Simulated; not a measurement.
# Majority and minority bands of monolayer VOF₂

A single sheet of VOF₂, cut from the crystal (space group C2), with relaxed atoms (a = 3.732 Å and b = 3.085 Å in the plane). The run ends with a net moment of 1.0 μB a cell. Computed with r²SCAN+U (a plane-wave cutoff of 500 eV and 8 × 8 × 1 k-points). Zero is the highest filled state on the path.

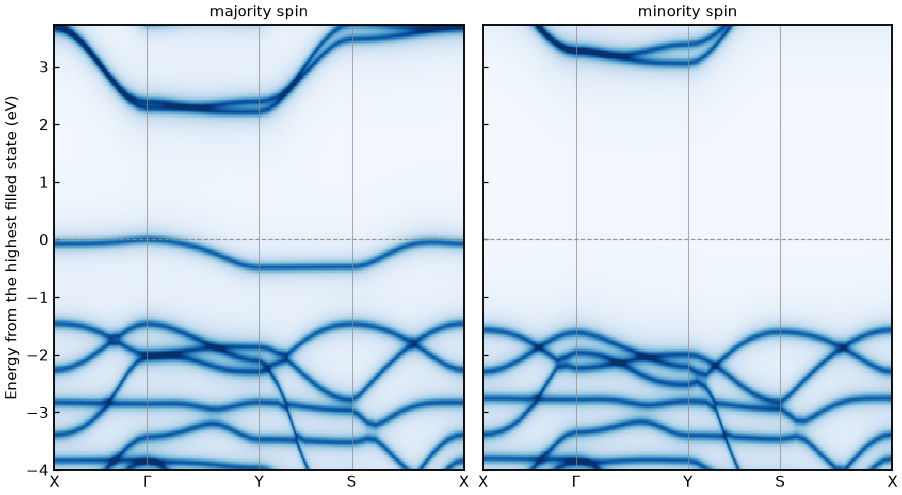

Both spins have a gap on this path: 2.21 eV for the majority, 4.62 eV for the minority. At Γ, 8 majority and 7 minority levels are filled in the window shown. The state was reached from one start with parallel moments; other magnetic orders weren't compared here. For this picture levels are drawn 120 meV wide (full width at half height), and joined by number between the computed points, so a crossing can look like a narrow gap; dark means much weight. Whether VOF₂ takes this crystal structure at room conditions isn't tested here. Spin–orbit coupling is left out.

Run time: 47 s on 2 threads of Intel Xeon 6975P-C (Granite Rapids), shared host (SCF, states at listed k-points, fields at the nuclei and DOS, r2SCAN+U, spin-polarised, VOF2, 4 atoms, k-mesh 8×8×1, cutoff 500 eV).
